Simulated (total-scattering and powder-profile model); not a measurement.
# When intensities mislead: texture in V₃S

V₃S in the tetragonal space group I4̄2m, a = 9.470 Å and c = 4.589 Å. The lines were simulated for Co Kα₁ and Kα₂ radiation, once for crystallites that point in all directions alike and once for a sample with a preferred orientation. Lines that stand closer than their width are drawn as one, and each pattern is scaled to its own strongest.

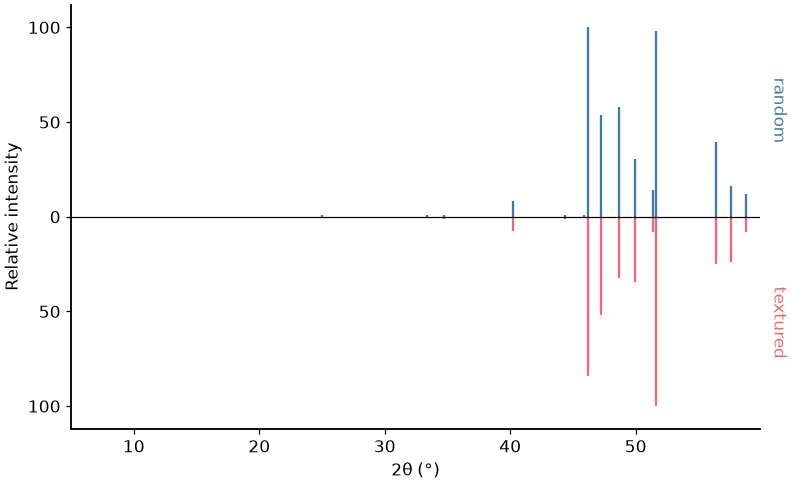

The clearest sign is the peak at 48.7°, (112): 58 % of the strongest in the random powder, 32 % in the textured one. The texture follows the March–Dollase function with parameter 0.7, under 1: crystallites lie mostly with (100) planes parallel to the sample's surface, as plates do, and reflections of planes near to them gain. Positions don't change, so such a pattern still fits the lattice but not the intensities that the structure alone would give.
